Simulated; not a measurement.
# K4BeAs2: a K atom hops into a vacancy

One K atom is taken out of a 1×1×2 supercell of K4BeAs2. How high is the barrier for its neighbour K9, 4.29 Å away, to move into the hole? The program relaxes both ends, then the band.

Method: DFT PBEsol, plane waves, PAW, scalar-relativistic, no spin polarisation.

## (1) The system as given

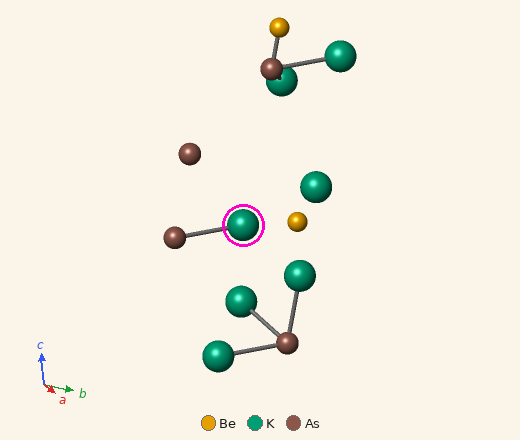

Start, viewed slightly off an axis; beryllium amber, potassium teal, arsenic brown. Each atom of the cell is drawn once, at its copy nearest the ringed atom. Ringed: K9.

The empty site lies at (0.00, 0.02, 20.30) Å, and K9 starts at (-0.03, 0.00, 16.01) Å. All atoms were shaken by about 0.02 Å to break the symmetry.

Structure file:

```xyz
13
Lattice="2.8238 4.8910 0.0000 -2.8238 4.8910 0.0000 0.0000 -6.5213 17.0999" Properties=species:S:1:pos:R:3 pbc="T T T"
Be   -0.0251   -0.0289   -0.0359
K     0.0076    3.2445    1.1018
K     0.0230    3.2582    7.4549
As   -0.0266    0.0179    2.0100
As    0.0116    6.5294    6.4854
K     0.0235   -0.0030    5.3764
Be    0.0014   -3.2623    8.4936
K     0.0013   -0.0038    9.6386
K    -0.0289   -0.0027   16.0077
As   -0.0061   -3.2807   10.6260
As   -0.0230    3.3108   15.0539
K     0.0274   -3.2494   13.9066
K     0.0037    3.2749   11.7453
```

## (2) Relaxing the ends and the band

crystal.atoms is the first end and neb.final_atoms the second, which differs in K9 alone.

The input, input.yaml:

```yaml
crystal:
  lattice:
    - [2.82382087, 4.89100122, -9.5e-07]
    - [-2.82382087, 4.89100122, -9.5e-07]
    - [0.0, -6.52133163, 17.09990727]
  atoms:
    - { symbol: Be, position: [-0.00880203, 9.564e-05, -0.0021004] }
    - { symbol: K, position: [0.37598053, 0.3732915, 0.06443106] }
    - { symbol: K, position: [0.62779991, 0.61964608, 0.43596225] }
    - { symbol: As, position: [0.07548909, 0.08490752, 0.11754694] }
    - { symbol: As, position: [0.92238634, 0.91828578, 0.37926762] }
    - { symbol: K, position: [0.21346519, 0.20514471, 0.31441092] }
    - { symbol: Be, position: [-0.0021094, -0.00262034, 0.49670671] }
    - { symbol: K, position: [0.3756151, 0.37516715, 0.56366533] }
    - { symbol: K, position: [0.61870053, 0.62891801, 0.93612645] }
    - { symbol: As, position: [0.07781418, 0.07997381, 0.6214056] }
    - { symbol: As, position: [0.92127793, 0.92943208, 0.8803519] }
    - { symbol: K, position: [0.2148385, 0.20513437, 0.81325349] }
    - { symbol: K, position: [0.79334849, 0.79203962, 0.6868651] }
kpoints:
  mp_grid: { grid: [3, 3, 1] }
magnetization:
  spin_polarized: false
scf:
  occupations: { method: gaussian, width: 0.1 }
hamiltonian:
  pseudopotentials: { kind: paw }
  xc: pbesol
basis:
  ecutwfc: 420
neb:
  images: 5
  relax_end_points: true
  climbing: true
  f_tol: 0.1
  max_iterations: 40
  order_check: false
  final_atoms:
    - { symbol: Be, position: [-0.00880203, 9.564e-05, -0.0021004] }
    - { symbol: K, position: [0.37598053, 0.3732915, 0.06443106] }
    - { symbol: K, position: [0.62779991, 0.61964608, 0.43596225] }
    - { symbol: As, position: [0.07548909, 0.08490752, 0.11754694] }
    - { symbol: As, position: [0.92238634, 0.91828578, 0.37926762] }
    - { symbol: K, position: [0.21346519, 0.20514471, 0.31441092] }
    - { symbol: Be, position: [-0.0021094, -0.00262034, 0.49670671] }
    - { symbol: K, position: [0.3756151, 0.37516715, 0.56366533] }
    - { symbol: K, position: [0.7930346, 0.79436559, 1.18704969] }
    - { symbol: As, position: [0.07781418, 0.07997381, 0.6214056] }
    - { symbol: As, position: [0.92127793, 0.92943208, 0.8803519] }
    - { symbol: K, position: [0.2148385, 0.20513437, 0.81325349] }
    - { symbol: K, position: [0.79334849, 0.79203962, 0.6868651] }
```

The run is started by

```
> dft run input.yaml --threads 4 --pin off --max-ram 8192MiB --backend cpu --events-out ev --progress --plain --runs-dir out
```

The log of the run:

```text
Warning: neb: disabling space-group detection — the band's intermediate images generally break the endpoint symmetry, so no spatial operation reduces the k-mesh or symmetrises the density, except that a semilocal band can use its path's symmetry ahead of convergence; time reversal is kept, so that k and −k are solved as one point where they differ and the mesh holds both, and exact exchange and, on two spinor components, a DFT+U term hold to it where the run has them: on two components no moment then forms, and a state that bears one, which a typed moment (crystal.atoms[].spin; refused beside efield: under a hybrid functional) reaches, can lie lower, under hf by electronvolts; crystal.symmetry.detect: false (a key that needs symmetry detection or time reversal refuses this as the deck is read) with time_reversal: false beside it drops time reversal too
Warning: RAYON_NUM_THREADS=4 ignored (pool sized by the plan → 4); use --threads N
Engine: dft, aarch64-unknown-linux-gnu
Pseudopotentials: kind: paw
Pseudopotential: Be, paw, valence charge 2, recommended cutoff 420 eV (normal), Be.paw
Pseudopotential: K, paw, valence charge 9, recommended cutoff 420 eV (normal), K.paw
Pseudopotential: As, paw, valence charge 15, recommended cutoff 420 eV (normal), As.paw
Functional definition: PBEsol
  exchange = pbesol_x
  correlation = pbesol_c
parallel-image band execution: 4 concurrent image workers
NEB image 0
Crystal: 13 atoms, lattice volume = 472.344 Å³
Basis set: ecut = 420 eV, 9237 PW (Γ), exchange–correlation on 80×80×250 points (8 copies of the dense FFT grid, shifted against one another)
Bands: 77, of which v1, the nominal top of the filled ones, is band 64 counted from 1 (63 counted from 0)
Symmetry: 1 space group operations
k-points: 5 of 9 (time reversal used)
Non-local potential: Be, projectors of the file, l = 0: 2, l = 1: 2, l = 2: 1
Non-local potential: K, projectors of the file, l = 0: 3, l = 1: 2, l = 2: 2
Non-local potential: As, projectors of the file, l = 0: 2, l = 1: 2, l = 2: 3, l = 3: 1
PAW form: soft (Blöchl's): semilocal exchange-correlation on the pseudo side does not see the compensation charge
PAW frozen core: Be, regenerated for the run's functional, and the local potential with it (the file was generated under x = pbe(κ = 0.804, μ = 0.2195149727645171), c = pbe(β = 0.06672455060314922))
PAW frozen core: K, regenerated for the run's functional, and the local potential with it (the file was generated under x = pbe(κ = 0.804, μ = 0.2195149727645171), c = pbe(β = 0.06672455060314922))
PAW frozen core: As, regenerated for the run's functional, and the local potential with it (the file was generated under x = pbe(κ = 0.804, μ = 0.2195149727645171), c = pbe(β = 0.06672455060314922))
PAW one-centre angular grid: Be, 110 points (default); XC on 64 Gauss nodes
PAW one-centre angular grid: K, 110 points (default); XC on 64 Gauss nodes
PAW one-centre angular grid: As, 590 points (default); XC on 64 Gauss nodes
Initial density: superposition of atomic densities (neutral atoms: chi_scale 0, normalization atom), corrected by the library's trained network
Initial wavefunctions: pseudopotential atomic-orbital guess
Functional: x = pbesol(κ = 0.804, μ = 0.12345679012345678), c = pbesol(β = 0.046)
SCF iter   1: F=—  HF=-30048.336799 eV  |F-HF|=—  |Δ(HF+E_count)|=         —  Δρ=2.90e-3  dr2=5.12e-1  ethr=1.77e-3  ⟨swp⟩=12.8  Hψ=1950  notcnv=0
preconditioner: auto → LDOS  [insulator: Δε(μ)=0.218 eV  Ē_g=12.614 eV  σ=0.100 eV  W_gap=0.51  n_scr=70 (ndim 8)  ℏωp=14.6 eV  f_vac=0.172  D(μ)=9.95/eV (n_scr^D=58)  ε∞_Penn≈2.3  β→1.0]
SCF iter   2: F=—  HF=-30049.092788 eV  |F-HF|=—  |Δ(HF+E_count)|=   7.56e-1  Δρ=8.87e-3  dr2=7.12e0  ethr=4.03e-4  ⟨swp⟩=3.2  Hψ=644  notcnv=0  defer=31  recentre
SCF iter   3: F=—  HF=-30048.303771 eV  |F-HF|=—  |Δ(HF+E_count)|=   7.89e-1  Δρ=1.18e-3  dr2=9.80e-3  ethr=4.03e-4  ⟨swp⟩=2.4  Hψ=773  notcnv=0  defer=14
[... 84 lines left out ...]
SCF 22 converged in 16 iterations: F = -30048.472863 eV  dr2 = 3.71e-8
NEB iter   1: max|band force component| = 1.605e-1 eV/Å  barrier→ = 0.5304 eV  barrier← = 0.4364 eV  CI = image 3  Δτ_max = 0.1950 Å  (118 SCF iters)
[... 1 line left out ...]
NEB iter   2: max|band force component| = 1.149e-1 eV/Å  barrier→ = 0.5097 eV  barrier← = 0.4157 eV  CI = image 3  Δτ_max = 0.1825 Å  (59 SCF iters)
NEB iter   3: max|band force component| = 4.426e-2 eV/Å  barrier→ = 0.4996 eV  barrier← = 0.4056 eV  CI = image 3  Δτ_max = 0.0000 Å  (66 SCF iters)
SCF converged after 16 iterations
Free energy (F): -30048.209487 eV
Harris-Foulkes:  -30048.209487 eV  (|F-HF|=1.27e-8)
Internal energy: -30048.130035 eV  (E = F + TS)
E sigma→0 (E₀):  -30048.169761 eV
Entropy (-TS):   -0.079452 eV (-6.112 meV/atom)
Fermi energy:    3.103012 eV
--- Per-component energies (eV) ---
  E_band       = -2057.754839
  E_kinetic    = 2224.888755
  E_local      = -14508.615669  (includes V_loc(G=0)·N_el)
  E_nonlocal   = -2567.209711
  E_hartree    = 6788.140066
  E_xc         = -1283.338194
  E_vxc        = -1497.760780  (∫ρ·V_xc dr)
  E_paw        = -12619.694647  (= ΣΔE_a)
  E_vpaw       = 714.662847  (= ΣTr[D̂ρ^β])
  E_aug_tail   = 0.000008  (compensation charges beyond the density's cutoff)
  E_ewald      = -8086.940615
  E_core_change = 4.639974  (= ΣΔE_core)
  E_smearing   = -0.079452  (= −TS)
  E_closure    = 0.000000  (closes the sum)
  Σ components = -30048.209487   (vs F -30048.209487, Δ=0.00e0)
--- Forces (eV/Å), atoms counted from 1 ---
  atom   1  Be     0.00007549    -0.00073924     0.03154462
  atom   2  K     -0.00004737    -0.00010236     0.01092501
  atom   3  K     -0.00000741     0.00000653    -0.00171804
  atom   4  As     0.00015769    -0.00074698    -0.00843363
  atom   5  As    -0.00020284     0.00015231     0.02357808
  atom   6  K      0.00003493     0.00005836    -0.01756135
  atom   7  Be    -0.00002668    -0.00008385     0.03050651
  atom   8  K      0.00000871    -0.00001628    -0.00711893
  atom   9  K      0.00006946     0.00000006    -0.00198130
  atom  10  As     0.00014710     0.00010581    -0.02813081
  atom  11  As    -0.00017961     0.00130825     0.02350731
  atom  12  K     -0.00003720    -0.00001955    -0.04175754
  atom  13  K      0.00000758     0.00007618    -0.01335046
  max |Σ_I F_I| component: 9.47e-6 eV/Å
--- Band table (eV; the first three rows and the last of 5) ---
[... 4 lines left out ...]
this run last wrote the band of iteration 3 to <dir>
--- NEB band (7 images, 3 band iterations, 243 SCF iterations, 132 more in tests of the images' electronic states and relaxations of end points) ---
  forward barrier  = 0.499636 eV
  backward barrier = 0.405613 eV
  lagrangian_above_aufbau_ev (what the smearing adds, to first order; not taken off the barriers): saddle image -0.061164 eV, end points -0.058269 and -0.047153 eV
  climbing image's point = of an order that was not read
  energies are F+E_penalty+E_count in eV, relative to image 0
  image     s (Å)  Δ vs image 0  max|band force component| (eV/Å)
      0    0.0000      0.000000                                 —
      1    0.6608      0.110211                          2.868e-2
      2    1.3217      0.361266                          3.154e-2
  *   3    1.9826      0.499636                          4.258e-2
      4    2.6064      0.397127                          4.426e-2
      5    3.2302      0.206363                          3.495e-2
      6    3.8541      0.094023                                 —
  climbing-image geometry (image 3):
  cell:  # Å, volume = 472.3443 Å³
    - [2.82382087, 4.89100122, -9.5e-7]
    - [-2.82382087, 4.89100122, -9.5e-7]
    - [0.0, -6.52133163, 17.09990727]
  atoms:
    - { symbol: Be, position: [-0.0042006955606002485, -0.004293006913333277, -0.006553589884212075] }
    - { symbol: K, position: [0.3745088896727563, 0.3742848255211726, 0.06193657565381845] }
    - { symbol: K, position: [0.6198200018955987, 0.6195203237381397, 0.4294281948721896] }
    - { symbol: As, position: [0.07565804151262157, 0.07543107409605551, 0.11366246227168213] }
    - { symbol: As, position: [0.9216807787861354, 0.9212711855531495, 0.3823477314608122] }
    - { symbol: K, position: [0.19990796158785637, 0.19957036169692066, 0.2997700257319022] }
    - { symbol: Be, position: [0.0028409466767915226, 0.0027576676862511307, 0.503692441920943] }
    - { symbol: K, position: [0.3761917987412746, 0.37630002453770445, 0.5635293849041055] }
    - { symbol: K, position: [0.7131585677277248, 0.7129530650463289, 1.069907452645055] }
    - { symbol: As, position: [0.08400701207997452, 0.08425191038619773, 0.6250950412455438] }
    - { symbol: As, position: [0.9171977316605073, 0.9174396034512968, 0.8744557276695418] }
    - { symbol: K, position: [0.2199490435024687, 0.22018180795332143, 0.8286139988635725] }
    - { symbol: K, position: [0.7922513167168905, 0.792470877246795, 0.687469142645046] }
```

Wall time 3.2 min (4 threads of Arm Neoverse V2, shared host); peak memory 2.1 GiB.

## (3) Images and barrier

Images 0 and 6 are the ends. Energies count from image 0; the path length is the program's own measure over all atoms.

| image | path (Å) | energy (eV) | K9 x y z (Å) | band force (eV/Å) |
| --- | --- | --- | --- | --- |
| 0 | 0.000 | 0.0000 | 0.00 0.00 16.60 | - |
| 1 | 0.661 | 0.1102 | 0.00 0.00 17.21 | 0.029 |
| 2 | 1.322 | 0.3613 | 0.00 0.00 17.76 | 0.032 |
| 3* | 1.983 | 0.4996 | 0.00 0.00 18.30 | 0.043 |
| 4 | 2.606 | 0.3971 | 0.00 0.00 18.89 | 0.044 |
| 5 | 3.230 | 0.2064 | 0.00 0.00 19.52 | 0.035 |
| 6 | 3.854 | 0.0940 | 0.00 0.00 20.14 | - |

The star marks the climbing image.

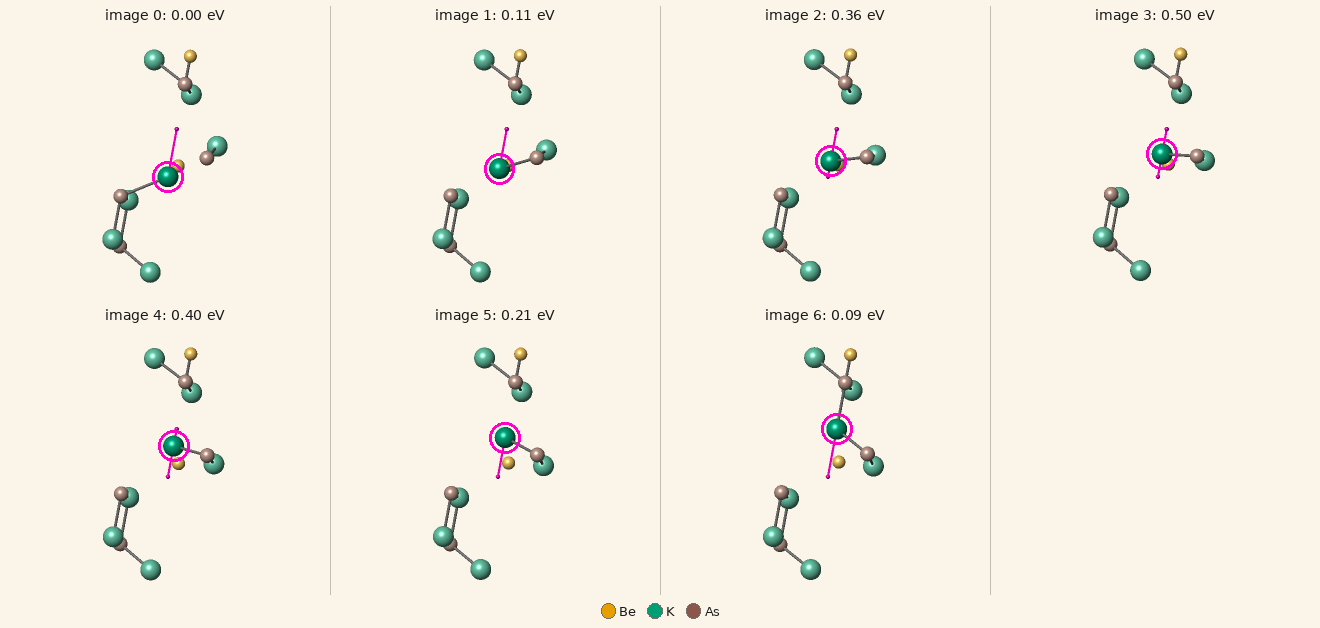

The images of the last band, seen slightly off an axis. Ringed: K9. The magenta line is the track of the ringed atom over the whole band, with dots at its ends. Each atom of the cell is drawn once, at its copy nearest the ringed atom; the others are paled. Sticks join atoms closer than a bonding distance in each image.

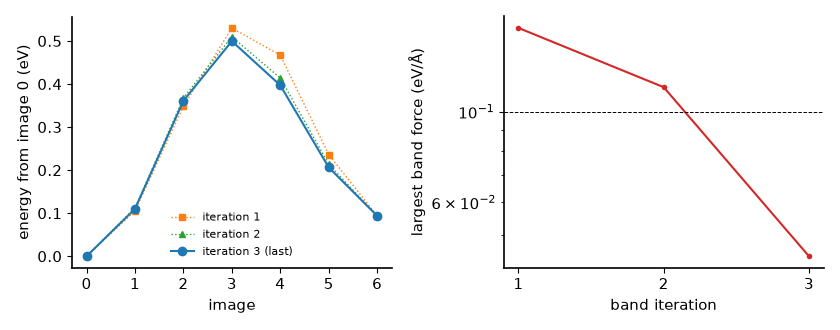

Left: energy of each image for early iterations and the last one (lines only join the points; early values far above the last band run off the scale). Right: the largest band force by iteration, with the threshold dashed.

The top of the band by iteration:

```csv
iteration,highest image above image 0 (eV),largest band force (eV/Å)
1,0.5304,0.161
2,0.5097,0.115
3,0.4996,0.044
```

Positions of all images (Å):

```xyz
13
Lattice="2.824 4.891 0.000 -2.824 4.891 0.000 0.000 -6.521 17.100" Properties=species:S:1:pos:R:3 pbc="T T T" image=0 dE=0.0000
Be   -0.001    0.003   -0.244
K     0.000    3.264    2.125
K     0.000    3.260    7.280
As    0.000    0.004    1.801
As    0.000    6.520    6.385
K     0.000   -0.001    5.053
Be   -0.001   -3.260    8.461
K    -0.001    0.002    9.503
K    -0.001    0.003   16.602
As   -0.002   -3.258   10.534
As   -0.002    3.263   14.808
K    -0.001   -3.258   13.955
K    -0.002    3.263   11.603
13
Lattice="2.824 4.891 0.000 -2.824 4.891 0.000 0.000 -6.521 17.100" Properties=species:S:1:pos:R:3 pbc="T T T" image=1 dE=0.1102
Be    0.000    0.001   -0.214
K     0.000    3.260    1.844
K     0.000    3.261    7.272
As    0.000   -0.001    1.830
As    0.001    6.520    6.426
K     0.000   -0.001    5.047
Be    0.000   -3.258    8.503
K    -0.001    0.004    9.531
K     0.000    0.000   17.214
As   -0.001   -3.255   10.578
As   -0.001    3.267   14.847
K    -0.001   -3.254   14.058
K    -0.001    3.266   11.644
13
Lattice="2.824 4.891 0.000 -2.824 4.891 0.000 0.000 -6.521 17.100" Properties=species:S:1:pos:R:3 pbc="T T T" image=2 dE=0.3613
Be    0.000    0.001   -0.167
K     0.000    3.259    1.460
K     0.001    3.261    7.303
As    0.000   -0.002    1.883
As    0.001    6.520    6.482
K     0.001   -0.001    5.081
Be    0.000   -3.258    8.558
K    -0.001    0.005    9.583
K     0.000   -0.002   17.762
As   -0.001   -3.254   10.634
As   -0.001    3.269   14.896
K    -0.001   -3.252   14.123
K    -0.001    3.267   11.697
13
Lattice="2.824 4.891 0.000 -2.824 4.891 0.000 0.000 -6.521 17.100" Properties=species:S:1:pos:R:3 pbc="T T T" image=3 dE=0.4996
Be    0.000    0.001   -0.112
K     0.001    3.258    1.059
K     0.001    3.261    7.343
As    0.001   -0.002    1.944
As    0.001    6.520    6.538
K     0.001   -0.001    5.126
Be    0.000   -3.257    8.613
K     0.000    0.005    9.636
K     0.001   -0.002   18.295
As   -0.001   -3.253   10.689
As   -0.001    3.271   14.953
K    -0.001   -3.251   14.169
K    -0.001    3.268   11.756
13
Lattice="2.824 4.891 0.000 -2.824 4.891 0.000 0.000 -6.521 17.100" Properties=species:S:1:pos:R:3 pbc="T T T" image=4 dE=0.3971
Be    0.001    0.002   -0.069
K     0.001    3.259    0.809
K     0.001    3.261    7.390
As    0.001   -0.002    1.989
As    0.001    6.521    6.557
K     0.001   -0.001    5.194
Be    0.001   -3.257    8.634
K     0.000    0.006    9.682
K     0.001   -0.002   18.887
As    0.000   -3.253   10.711
As    0.000    3.271   14.989
K     0.000   -3.250   14.163
K     0.000    3.268   11.789
13
Lattice="2.824 4.891 0.000 -2.824 4.891 0.000 0.000 -6.521 17.100" Properties=species:S:1:pos:R:3 pbc="T T T" image=5 dE=0.2064
Be    0.001    0.002   -0.026
K     0.001    3.259    0.676
K     0.001    3.262    7.427
As    0.001   -0.002    2.032
As    0.002    6.521    6.538
K     0.001   -0.001    5.265
Be    0.001   -3.257    8.620
K     0.000    0.006    9.715
K     0.001   -0.002   19.516
As    0.000   -3.253   10.701
As    0.000    3.272   15.026
K     0.000   -3.250   14.140
K     0.000    3.269   11.811
13
Lattice="2.824 4.891 0.000 -2.824 4.891 0.000 0.000 -6.521 17.100" Properties=species:S:1:pos:R:3 pbc="T T T" image=6 dE=0.0940
Be    0.000    0.001    0.045
K     0.001    3.256    0.648
K     0.003    3.262    7.448
As    0.001   -0.005    2.108
As    0.003    6.520    6.495
K     0.003   -0.002    5.365
Be    0.002   -3.256    8.573
K     0.001    0.008    9.710
K     0.001   -0.004   20.142
As    0.000   -3.250   10.652
As    0.000    3.275   15.088
K     0.000   -3.246   14.074
K     0.000    3.271   11.807
```

## (4) Results

```
                    quantity                                                                   value
      relaxation of the ends  0.405 eV lower, moves up to 1.02 Å; 0.201 eV lower, moves up to 0.45 Å
            barrier forwards                                                                 0.50 eV
           barrier backwards                                                                 0.41 eV
second end relative to first                                                               +0.094 eV
               highest image                                                   3 of 0 to 6, climbing
             band iterations                                                                       3
```

What this shows: The barrier from the first end is 0.50 eV, 19 times kT at 300 K; with a typical attempt rate of 10^13 per second that is roughly 10^5 events a second. The second end lies 0.094 eV above the first, so the way back costs 0.41 eV. The input switches the test of curvatures off, so the top was not shown to be a first-order saddle. The top still moved by 10 meV in the last iteration, which bounds the digits to trust. This hop goes past the nearest neighbours of the empty site; the usual, shorter hop can have a lower barrier. The cell of 13 atoms is small, so the barrier is not converged with size.
